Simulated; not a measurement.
# Energy along a hop: V_Be in Be₃N₂

A Be vacancy in Be₃N₂ (P6₃/mmc), in a supercell of 120 atoms with charge −2. A path for a Be atom between two relaxed sites was found by the nudged elastic band method with five images, the highest of which climbs to the saddle (PBEsol). Points are images; the line only guides the eye.

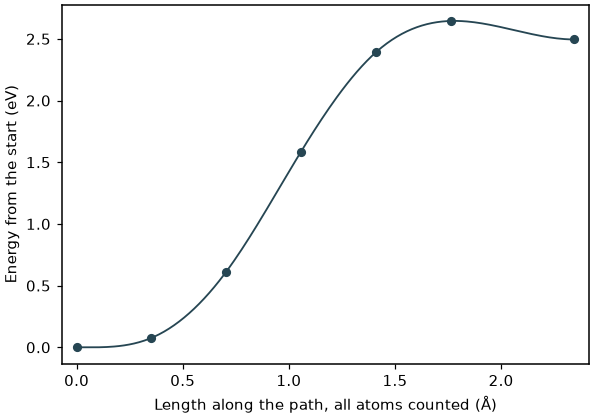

The barrier is 2.65 eV forwards and 0.15 eV back; the end lies 2.50 eV above the start. At the highest image the moving Be atom is 1.52 Å from its nearest neighbour, an N atom, against 1.58 Å at the start. With an assumed attempt frequency of 10¹³ per second, that means practically no hops at 300 K. No image-charge correction is applied; it largely cancels along a path at fixed charge. The host's structure is taken as given; whether Be₃N₂ has it at room conditions isn't tested.

Values given without a source come from calculations.

Cost of the run (nudged elastic band, PBEsol, Be71N48, 119 atoms, charge -2, k-mesh 1×1×1, cutoff 420 eV): 17 min of wall time on 4 threads of Arm Neoverse V2, shared host.
